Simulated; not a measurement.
## LiAu (Pm-3m): phonon inputs changed

Aim: a phonon run on LiAu (Pm-3m) at the usual settings, then tests of other inputs against it.

Main program and level: unnamed code; DFT PBEsol, scalar-relativistic, plane waves, PAW; PAW set soft_1.

## (1) Set-up

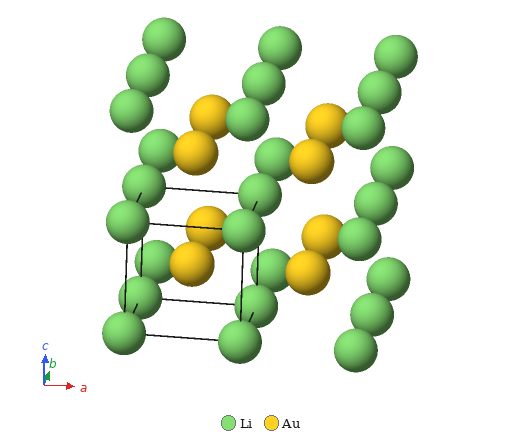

The cell as given, slightly off an axis (lithium green, gold yellow). 2×2×2 cells are drawn. Some periodic images of atoms are drawn too.

## (2) Linear response at the zone centre

The cell comes from relaxations at this level that are not shown. The zone centre comes first: it holds the modes that light can see, as far as symmetry allows. No field response is asked, since the mesh shows no gap.

The input, input.yaml:

```yaml
crystal:
  lattice:
    - [3.0579341587, 0.0, 0.0]
    - [0.0, 3.0579341587, 0.0]
    - [0.0, 0.0, 3.0579341587]
  atoms:
    - { symbol: Li, position: [0.0, 0.0, 0.0] }
    - { symbol: Au, position: [0.5, 0.5, 0.5] }
kpoints:
  mp_grid: { grid: [16, 16, 16] }
hamiltonian:
  xc: pbesol
  pseudopotentials: { kind: paw, paw: { folder: soft_1 }, xc_functional: pbe }
scf:
  occupations: { method: methfessel_paxton, width: 0.2 }
output:
  eigenvalues: true
phonons:
  method: dfpt
```

Launch:

```console
$ dft run input.yaml --threads 4 --pin off --max-ram 10240MiB --backend cpu --events-out ev --progress --plain --runs-dir out
```

Numbers of over 12 decimals in the logs are rounded to 6 here.

Output:

```text
Engine: dft, x86_64-unknown-linux-gnu
Pseudopotentials: kind: paw
Pseudopotential: Li, paw, valence charge 3, recommended cutoff 420 eV (normal), soft_1/Li.paw
Pseudopotential: Au, paw, valence charge 19, recommended cutoff 420 eV (normal), soft_1/Au.paw
Functional definition: PBEsol
  exchange = pbesol_x
  correlation = pbesol_c
Crystal: 2 atoms, lattice volume = 28.595 Å³
Basis set: ecut = 420 eV, 587 PW (Γ), exchange–correlation on 48×48×48 points (8 copies of the dense FFT grid, shifted against one another)
Bands: 15, of which v1, the nominal top of the filled ones, is band 11 counted from 1 (10 counted from 0)
Symmetry: 48 space group operations
k-points: 405 of 4096 (irreducible under 8 space group operations, time reversal used)
Non-local potential: Li, projectors of the file, l = 0: 3, l = 1: 2, l = 2: 1
Non-local potential: Au, projectors of the file, l = 0: 3, l = 1: 2, l = 2: 2, l = 3: 1
PAW form: soft (Blöchl's): semilocal exchange-correlation on the pseudo side does not see the compensation charge
PAW frozen core: Au, regenerated for the run's functional, and the local potential with it (the file was generated under x = pbe(κ = 0.804, μ = 0.219515), c = pbe(β = 0.066725))
PAW one-centre angular grid: Li, 110 points (default); XC on 64 Gauss nodes
PAW one-centre angular grid: Au, 590 points (default); XC on 64 Gauss nodes
Initial density: superposition of atomic densities (chi_scale 0.1, normalization cell, long waves kept (reshape's long-wave potential 0.00 eV rms))
Initial wavefunctions: pseudopotential atomic-orbital guess
Functional: x = pbesol(κ = 0.804, μ = 0.123457), c = pbesol(β = 0.046)
SCF iter   1: F=—  HF=-13214.237967 eV  |F-HF|=—  |Δ(HF+E_count)|=         —  Δρ=1.16e-1  dr2=5.56e0  ethr=3.10e-3  ⟨swp⟩=4.6  Hψ=26724  notcnv=0
preconditioner: auto → none  [metal: Δε(μ)=0.043 eV  Ē_g=10.223 eV  σ=0.200 eV  W_gap=0.18  n_scr=6 (ndim 8)  ℏωp=24.1 eV  f_vac=0.000  D(μ)=0.56/eV (n_scr^D=0)  sad-step TF]
SCF iter   2: F=—  HF=-13213.526355 eV  |F-HF|=—  |Δ(HF+E_count)|=   7.12e-1  S|Δr|=    0.00e0  Δρ=7.61e-2  dr2=2.58e0  ethr=3.10e-3  ⟨swp⟩=2.0  Hψ=10812  notcnv=0  defer=22
SCF iter   3: F=—  HF=-13212.855275 eV  |F-HF|=—  |Δ(HF+E_count)|=   6.71e-1  S|Δr|=    0.00e0  Δρ=1.16e-2  dr2=7.00e-2  ethr=3.10e-3  ⟨swp⟩=2.6  Hψ=10463  notcnv=0  defer=22
SCF iter   4: F=—  HF=-13212.839726 eV  |F-HF|=—  |Δ(HF+E_count)|=   1.55e-2  S|Δr|=    0.00e0  Δρ=1.69e-3  dr2=8.47e-4  ethr=3.18e-4  ⟨swp⟩=1.5  Hψ=9889  notcnv=0  defer=20
SCF iter   5: F=—  HF=-13212.839571 eV  |F-HF|=—  |Δ(HF+E_count)|=   1.55e-4  S|Δr|=    0.00e0  Δρ=3.38e-4  dr2=4.97e-5  ethr=3.85e-6  ⟨swp⟩=2.3  Hψ=8437  notcnv=0  defer=20
SCF iter   6: F=—  HF=-13212.839556 eV  |F-HF|=—  |Δ(HF+E_count)|=   1.52e-5  S|Δr|=    0.00e0  Δρ=5.13e-5  dr2=1.04e-6  ethr=2.26e-7  ⟨swp⟩=2.2  Hψ=7965  notcnv=0  defer=20
SCF iter   7: F=—  HF=-13212.839551 eV  |F-HF|=—  |Δ(HF+E_count)|=   4.12e-6  S|Δr|=    0.00e0  Δρ=3.87e-6  dr2=3.76e-9  ethr=4.71e-9  ⟨swp⟩=2.0  Hψ=8323  notcnv=0  defer=20
SCF iter   8: F=-13212.839551 eV  HF=-13212.839551 eV  |F-HF|=0.00e0  |Δ(HF+E_count)|=   1.31e-9  S|Δr|=    0.00e0  Δρ=1.86e-7  dr2=7.75e-12  ethr=1.00e-12  ⟨swp⟩=5.0  Hψ=34038  notcnv=0
SCF 1 converged in 8 iterations: F = -13212.839551 eV  dr2 = 7.75e-12
  greatest PAW one-centre occupation: 1.000 electrons in one spin orbital (limit 2), on the Au atom at site 1 (counted from 0), in its partial waves of l = 0
DFPT response loops at Γ: preconditioner auto → Kerker (q_TF=auto, 2.612 Å⁻¹) (partly filled bands, converged f_vac=0.000); β = 1.00, the filter's whole step (`scf.mixing.beta` (0.50) is not read by the response loops under this deck's `scf.mixing.preconditioner`; to damp them name `kerker` or `kerker_dos`, under which they read `scf.mixing.beta`, and type it under 1.00, their step now; both keys bind the ground state too); Broyden in place of MSR1
SCF converged after 8 iterations
Stability not checked: this state was not tested for a lower state beside it, because cold or Methfessel-Paxton smearing, or corrected tetrahedra, fill the levels in a way that the test cannot read (fill_not_monotonic; see scf.lower_state_search)
Free energy (F): -13212.839551 eV
Harris-Foulkes:  -13212.839551 eV  (|F-HF|=0.00e0)
Internal energy: -13212.838665 eV  (E = F + TS)
E sigma→0 (E₀):  -13212.839330 eV
Entropy (-TS):   -0.000887 eV (-0.443 meV/atom)
Fermi energy:    13.218617 eV
--- Per-component energies (eV) ---
  E_band       = -400.621237
  E_kinetic    = 595.964187
  E_local      = -2343.947013  (includes V_loc(G=0)·N_el)
  E_nonlocal   = 80.805127
  E_hartree    = 977.535291
  E_xc         = -223.705162
  E_vxc        = -273.518932  (∫ρ·V_xc dr)
  E_paw        = -9612.829245  (= ΣΔE_a)
  E_vpaw       = -414.997194  (= ΣTr[D̂ρ^β])
  E_aug_tail   = 0.001857  (compensation charges beyond the density's cutoff)
  E_ewald      = -2686.973234
  E_core_change = 0.309527  (= ΣΔE_core)
  E_smearing   = -0.000887  (= −TS)
  E_closure    = 0.000000  (closes the sum)
  Σ components = -13212.839551   (vs F -13212.839551, Δ=0.00e0)
--- Band table (eV; the first three rows and the last of 405) ---
  k-point 0: bands = [... 7 lower, 7.6879, 10.1502, 10.1502, 10.1502, 20.3623, 20.3623, 20.3623, 26.9807]
  k-point 1: bands = [... 7 lower, 7.7291, 10.1073, 10.1073, 10.1537, 20.0072, 20.4793, 20.4793, 26.8804]
  k-point 2: bands = [... 7 lower, 7.8606, 9.9882, 9.9882, 10.1636, 19.1246, 20.8202, 20.8202, 26.6026]
  k-point 404: bands = [... 7 lower, 7.6872, 11.0217, 11.0217, 17.6871, 17.6871, 17.6871, 18.8505, 21.4444]
--- Phonons (Γ-DFPT): 2 representative perturbations + reference, on 405 of 4096 k-points (Σ response iterations 7) ---
  k mesh reduced under 8 symmetry operations, with k and −k counted as one. Each operation leaves every solved perturbation unchanged. A smaller set is not used because it would not reduce the number of displacements times k-points to solve
  ASR residual: 1.728e-4 → 0.000e0 eV/Å²; symmetrization residual: 2.660e-8 eV/Å²
  ASR residual per site (eV/Å²): 2.00e-5 1.73e-4
  Γ frequencies (cm⁻¹): 0.00 0.00 0.00 357.98 357.98 357.98
  non-analytic LO–TO correction: not included (Born effective charges unavailable; polar crystals: no LO–TO splitting at Γ)
```

It took 9.3 s on 4 threads of Intel Xeon Platinum 8488C (Sapphire Rapids), shared host; peak memory 0.77 GiB.

In the SCF lines HF is the Harris–Foulkes energy and dr2 the Hartree energy of the density residual, in eV; the loop may stop once dr2 is under the threshold and the program's other checks hold. Hψ counts applications of the Hamiltonian.

This step gave:

```
volume per atom                                         : 14.30 Å³
gap on the k-mesh                                       : 0 eV
sum-rule residual before enforcement                    : 1.73e-4 eV/Å²
point group                                             : m-3m
highest optical mode at the zone centre (no LO-TO term) : 358.0 cm⁻¹
lowest optical zone-centre mode                         : 358.0 cm⁻¹
```

Patterns of degenerate modes are one choice out of their space. The modes at Γ (shares of kinetic energy by element, %):

```csv
mode,frequency (cm⁻¹),symmetry,Li %,Au %
1,0.0,acoustic,3,97
2,0.0,acoustic,3,97
3,0.0,acoustic,3,97
4,358.0,T1u,97,3
5,358.0,T1u,97,3
6,358.0,T1u,97,3
```

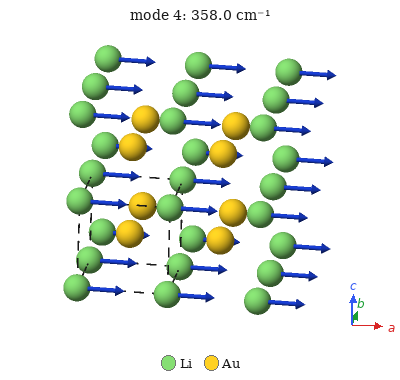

Displacement patterns of mode 4 at Γ; arrows are exaggerated. 2×2×2 cells are drawn. Some periodic images of atoms are drawn too.

Before it was imposed, the acoustic sum rule was missed by 1.7e-4 eV/Å². Small misses are needed for a sound result but don't prove that mesh and cutoff are converged. The lowest optical mode is real, 358 cm⁻¹.

## (3) Response at finite wavevector

Stability and thermal properties need the whole zone. Linear response on a 4×4×4 q mesh gives force constants as far as a supercell of that size would.

input.yaml, as its differences from that of step 2:

```diff
@@ -19 +19,8 @@
   method: dfpt
+  qmesh: [4, 4, 4]
+  temperatures: { t_max: 1000, t_step: 50 }
+  qpath:
+    path:
+      - [[0.0, 0.0, 0.0], [0.0, 0.5, 0.0], [0.5, 0.5, 0.0], [0.0, 0.0, 0.0], [0.5, 0.5, 0.5], [0.0, 0.5, 0.0]]
+      - [[0.5, 0.5, 0.5], [0.5, 0.5, 0.0]]
+    npoints: 10
```

Output:

```text
[...]
Crystal: 2 atoms, lattice volume = 28.595 Å³
Basis set: ecut = 420 eV, 587 PW (Γ), exchange–correlation on 48×48×48 points (8 copies of the dense FFT grid, shifted against one another)
Bands: 15, of which v1, the nominal top of the filled ones, is band 11 counted from 1 (10 counted from 0)
Symmetry: 48 space group operations
k-points: 165 of 4096
[...]
SCF iter   1: F=—  HF=-13214.237964 eV  |F-HF|=—  |Δ(HF+E_count)|=         —  Δρ=1.16e-1  dr2=5.56e0  ethr=3.10e-3  ⟨swp⟩=4.6  Hψ=10909  notcnv=0
[...]
SCF iter   8: F=-13212.839551 eV  HF=-13212.839551 eV  |F-HF|=1.09e-11  |Δ(HF+E_count)|=   1.33e-9  S|Δr|=    0.00e0  Δρ=1.92e-7  dr2=8.66e-12  ethr=1.00e-12  ⟨swp⟩=5.0  Hψ=13809  notcnv=0
SCF 1 converged in 8 iterations: F = -13212.839551 eV  dr2 = 8.66e-12
[...]
iter 1 solved again at ethr=6.16e-9 eV; its pass at ethr=3.10e-3 eV (dr2=1.36e-6 eV) is discarded
SCF iter   1: F=—  HF=-13212.839552 eV  |F-HF|=—  |Δ(HF+E_count)|=         —  Δρ=2.19e-7  dr2=4.65e-12  ethr=6.16e-9  ⟨swp⟩=3.6  Hψ=18442  notcnv=0
eigensolver tolerance schedule: the retry pair's looser diagonalisation over-reported the residual by 291523.08 of it (diagonalisation noise at 1.38 of the residual, at the tolerance the schedule requests for it); recorded, not acted on — ethr = c·dr2/N_el stays at c = 1.0e-1
[...]
SCF iter   2: F=—  HF=-13212.839551 eV  |F-HF|=—  |Δ(HF+E_count)|=   7.82e-8  S|Δr|=    0.00e0  Δρ=1.98e-7  dr2=1.21e-11  ethr=1.00e-12  ⟨swp⟩=5.8  Hψ=9893  notcnv=0
SCF iter   3: F=-13212.839551 eV  HF=-13212.839551 eV  |F-HF|=1.82e-12  |Δ(HF+E_count)|=  6.37e-11  S|Δr|=    0.00e0  Δρ=5.39e-8  dr2=3.64e-13  ethr=1.00e-12  ⟨swp⟩=1.0  Hψ=5615  notcnv=0
SCF 2 converged in 3 iterations: F = -13212.839551 eV  dr2 = 3.64e-13
phonons: the bands overlap, so this run is a metal and interpolates without the dipole-dipole term. If the crystal is really an insulator or semiconductor, its LO-TO splitting is missing
NSCF: frozen V_eff on 165 k-points
[...]
DFPT response loops at q = (0, 0, 0) (fractional): preconditioner auto → Kerker (q_TF=auto, 2.612 Å⁻¹) (partly filled bands, converged f_vac=0.000); β = 1.00, the filter's whole step (`scf.mixing.beta` (0.50) is not read by the response loops under this deck's `scf.mixing.preconditioner`; to damp them name `kerker` or `kerker_dos`, under which they read `scf.mixing.beta`, and type it under 1.00, their step now; both keys bind the ground state too); Broyden in place of MSR1
[...]
SCF converged after 8 iterations
[...]
Free energy (F): -13212.839551 eV
[...]
Internal energy: -13212.838665 eV  (E = F + TS)
E sigma→0 (E₀):  -13212.839330 eV
Entropy (-TS):   -0.000887 eV (-0.443 meV/atom)
Fermi energy:    13.218617 eV
[...]
--- Band table (eV; the first three rows and the last of 165) ---
  k-point 0: bands = [... 7 lower, 7.6879, 10.1502, 10.1502, 10.1502, 20.3623, 20.3623, 20.3623, 26.9807]
  k-point 1: bands = [... 7 lower, 7.7291, 10.1073, 10.1073, 10.1537, 20.0072, 20.4793, 20.4793, 26.8804]
  k-point 2: bands = [... 7 lower, 7.8606, 9.9882, 9.9882, 10.1636, 19.1246, 20.8202, 20.8202, 26.6026]
  k-point 164: bands = [... 7 lower, 7.6872, 11.0217, 11.0217, 17.6871, 17.6871, 17.6871, 18.8505, 21.4444]
--- Phonons (Γ-DFPT): 2 representative perturbations + reference (Σ response iterations 7) ---
  ASR residual: 1.825e-4 → 0.000e0 eV/Å²; symmetrization residual: 8.843e-8 eV/Å²
  ASR residual per site (eV/Å²): 2.10e-5 1.82e-4
  Γ frequencies (cm⁻¹): 0.00 0.00 0.00 357.98 357.98 357.98
--- Phonons (arbitrary-q DFPT): 10 irreducible q on the 4×4×4 mesh ---
  q = [0.0000, 0.0000, 0.0000] (star 1, of the zone-centre solve; hermiticity 5.60e-8, symmetrization 6.32e-12): -0.00 0.00 0.00 357.98 357.98 357.98
  q = [0.0000, 0.0000, 0.2500] (star 6, 4 solved perturbations in 4032 linear systems a pass and spin channel, the states on 1296 of 4096 k-point pairs; hermiticity 7.53e-8, symmetrization 2.96e-13): 50.77 50.77 60.02 357.96 357.96 388.61
[...]
q = [0.0000, 0.2500, -0.5000] (star 12, 6 solved perturbations on 1296 of 4096 k-point pairs; hermiticity 6.59e-8, symmetrization 9.03e-14): 55.43 69.09 78.54 350.63 372.23 400.50
[...]
sum rule: each row above includes the acoustic sum rule's correction from the zone centre's row sums; it moved no ω² by more than (0.91 cm⁻¹)²
  mesh force constants: q→R imaginary residual 3.20e-18; ASR residual 1.825e-4 → 0.000e0 eV/Å²; symmetrization residual 3.553e-15 eV/Å²
  interpolated dispersion: 62 rows × 6 modes
  density of states and harmonic sums: on the 20×20×20 q-mesh, interpolated from the force constants of a 4×4×4 supercell (no non-analytic term)
  largest difference from the sums on the solved wave vectors: F 1.32e-2 eV, S 1.70e-5 and C_V 3.75e-6 eV/K
  zero-point energy: 0.081950 eV/cell   skipped modes (ω ≤ 0): 5, of them read as no rigid motion or as one in doubt: 2 (3.000e-3 modes/cell left out, lowest -7.28 cm⁻¹)   left out of the sums: 5.62e-4 of the cell's modes: C_V's classical limit lies that fraction below 3 k_B per atom; for a crystal, a wire or a layer, F and S can be off by more, and a phonons.interpolated_qmesh denser along its periods is the remedy for the sampling
```

Wall time 5.1 min (4 threads); peak memory 2.2 GiB.

Numbers from this step:

```
sum-rule residual before enforcement                    : 1.82e-4 eV/Å²
lowest frequency on the path                            : -7.279 cm⁻¹
highest frequency on the path or at a solved wavevector : 429.7 cm⁻¹
lowest mode on the q mesh (acoustic modes at Γ apart)   : 25.21 cm⁻¹
```

Frequencies (cm⁻¹) solved at each irreducible wavevector; negative means imaginary. Frequencies by wavevector, by row:

```csv
q in reciprocal lattice units,star,mode 1,mode 2,mode 3,mode 4,mode 5,mode 6
0 0 0,1,0,0,0,358,358,358
0 0 0.25,6,50.8,50.8,60,358,358,388.6
0 0 -0.5,3,74.5,74.5,88.5,359.2,359.2,429.7
0 0.25 0.25,12,25.2,64.2,75.1,353.2,369.2,390.8
0 0.25 -0.5,12,55.4,69.1,78.5,350.6,372.2,400.5
0 -0.5 -0.5,3,47.4,47.4,84.3,332.6,382,382
0.25 0.25 0.25,8,56.2,56.2,74.3,375.9,377.7,377.7
0.25 0.25 -0.5,12,64.1,70.1,70.8,367.8,386.3,395.2
0.25 -0.5 -0.5,6,70.6,70.6,74.7,381.4,399,399
-0.5 -0.5 -0.5,1,78.5,78.5,78.5,413.3,413.3,413.3
```

Symmetry leaves 10 wavevectors to solve. The lowest mode among them, the acoustic zeros apart, lies at q = (0, 0.25, 0.25) and is real, 25.2 cm⁻¹. Between them the interpolated path dips to 7i cm⁻¹.

[end of part 1 of 2]

[Logs are printed without paths, hosts, clocks, repeated set-up lines and the standing remarks that a program may print on its own settings, such as how far it seeks lower states.]

[Hosts, paths, dates, database ids (printed as entryN), source tags and the programs' standing remarks are cut or masked in the printed files.]
